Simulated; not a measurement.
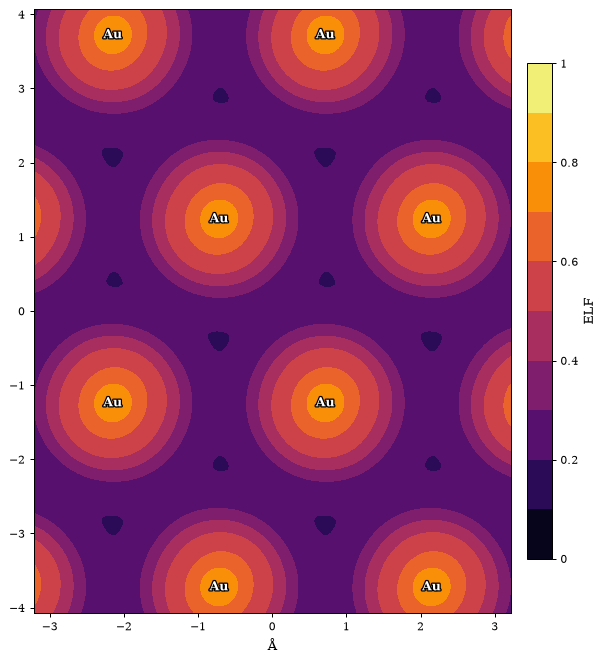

Au. Electron localisation function on the (010) plane of the conventional cell.

Space group P2₁/m; not relaxed (largest force 0.4 eV/Å); computed pressure about 2 GPa in this cell.

These are results of DFT PBEsol, scalar-relativistic, plane waves, PAW, not measurements.

Core electrons are frozen (PAW), and the valence fields are smoothed inside the atomic spheres.

> What does the map show?

The plane passes through Au nuclei. Au–Au (2.87 Å): the ELF is about 0.20 at the midpoint: no shared electron pair shows on this line. The features right at Au lie inside the PAW spheres, where the map follows smoothed inner orbitals and isn't to be read closely.

Cost: the PBEsol single point behind this (2 atoms in its input) needed 34 s of wall time on one thread of Arm Neoverse V2, with a peak memory of 0.75 GiB. The host was shared, and the program was a development build.
